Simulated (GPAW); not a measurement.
# How GaP refracts light

GaP (space group F4̄3m, No. 216), a = 5.451 Å. GPAW computed the response with LDA, with local fields in the random-phase approximation (RPA), on a mesh of 16 × 16 × 16 k-points, with Lorentzian lines of 0.20 eV full width, widened afterwards by a Gaussian of 0.37 eV to dampen the ripples of the k-mesh. The curves follow from the dielectric function.

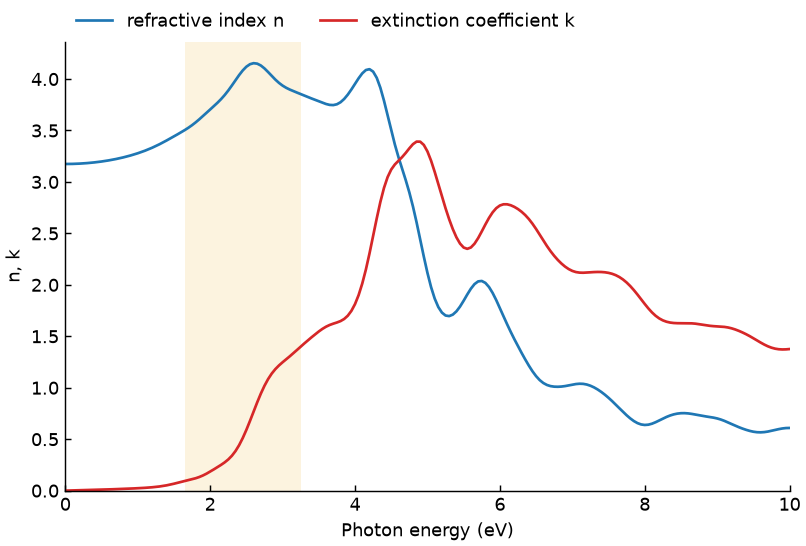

Far below the gap n is 3.17, and at 1 eV it has grown to 3.28. The smallest vertical gap on the mesh is 1.69 eV. k, which sets how fast the wave dies away, is largest at 4.9 eV (3.39). Visible light is shaded.

Small bumps, above all near the onset, can be left over from the k-mesh. Excitons are missing, so measured absorption is stronger near its onset. The smallest gap of all, 1.46 eV on the mesh, is indirect; the weak absorption that sets in there needs phonons and is missing here. LDA as a rule gives too small gaps, so direct absorption probably starts at a higher energy in the real crystal.

Measured cost of this study's runs, whether or not they are used above (GPAW, LDA, GaP, 2 atoms, cutoff 450 eV), all on 1 thread of Arm Neoverse V1, shared host:

| run | k-mesh | local-field cutoff | wall time |
| --- | --- | --- | --- |
| SCF | 7×7×7 | – | 3.2 s |
| states at fixed density | 16×16×16 | – | 51 s |
| dielectric function | 16×16×16 | 60 eV | 8.3 s |

Each time is that of one step. Some steps read the files of earlier runs, which need not all be listed here.
